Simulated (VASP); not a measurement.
# Counting the atoms in a cell of WB

WB, tetragonal, space group I4₁/amd (No. 141), with a = 3.118 Å and c = 16.848 Å. Cell and atoms were relaxed with PBEsol in VASP.

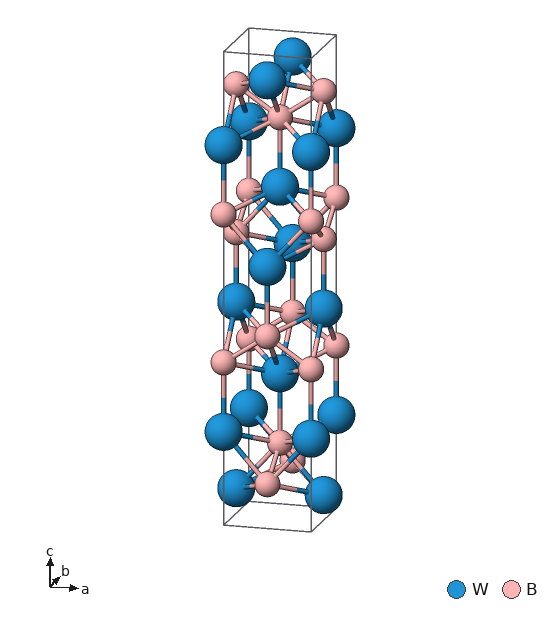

An atom on a face belongs half to this cell, one on an edge a quarter and one at a corner an eighth, since the neighbouring cells share it. That gives:

| element | place | drawn | share of each | atoms |
| --- | --- | --- | --- | --- |
| W | on an edge | 8 | 1/4 | 2 |
| W | on a face | 8 | 1/2 | 4 |
| W | inside | 2 | 1 | 2 |
| B | on an edge | 8 | 1/4 | 2 |
| B | on a face | 8 | 1/2 | 4 |
| B | inside | 2 | 1 | 2 |

So the cell holds 8 W and 8 B, which is eight formula units of WB.

Its volume is 163.80 Å³ and the atoms in it weigh 1557.20 u, so the density is 1557.20 × 1.6605 / 163.80 = 15.79 g/cm³.

Cost of the run (VASP, whole script (driven by ASE), PBEsol, BW, 8 atoms, k-mesh 10×10×10, cutoff 420 eV): 1.7 min of wall time on 8 MPI ranks of Intel Xeon 6975P-C (Granite Rapids), shared host.
